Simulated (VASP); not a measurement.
# Density of states of CdF₂

CdF₂ (space group Fm3̄m, No. 225); a = 5.403 Å. Computed with r²SCAN in VASP (11 × 11 × 11 k-points). The cell was relaxed with r²SCAN. Zero is the top of the valence band.

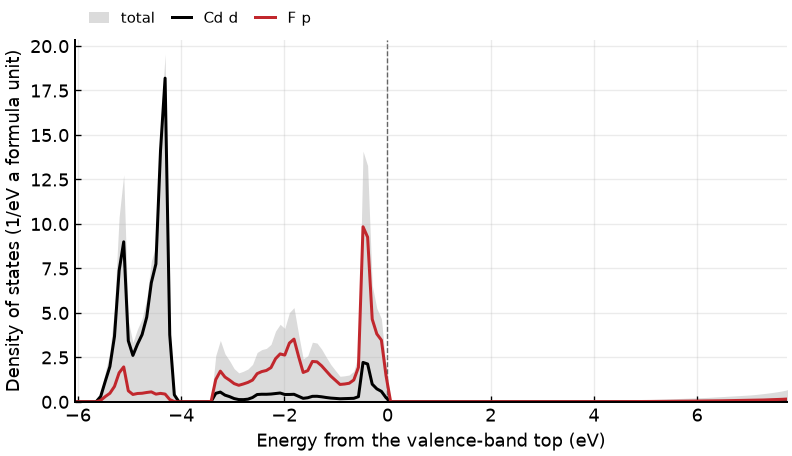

A gap of 3.74 eV parts the filled from the empty states on this mesh. From about −3.3 eV up to zero the filled states follow one another without a break and hold 12 electrons a formula unit; taken together they are mostly F p (about 65 %). The next group, from −5.6 to −4.1 eV, holds 10 electrons: mostly Cd d (about 80 %). r²SCAN puts such filled d levels too high, by one to three eV. The run's other 4 electrons a formula unit lie deeper. Gaps from r²SCAN tend to fall short of measured ones. Just above the gap the states are so sparse that the curve seems empty up to about 5.1 eV. The curves by orbital and the shares of the total count only what lies inside spheres round the atoms; the rest lies between them.

Measured cost: 81 s on 2 MPI ranks of AMD EPYC 9R45 (Zen 5), shared host (VASP, SCF and DOS, r2SCAN, CdF2, 3 atoms, k-mesh 11×11×11, cutoff 520 eV).
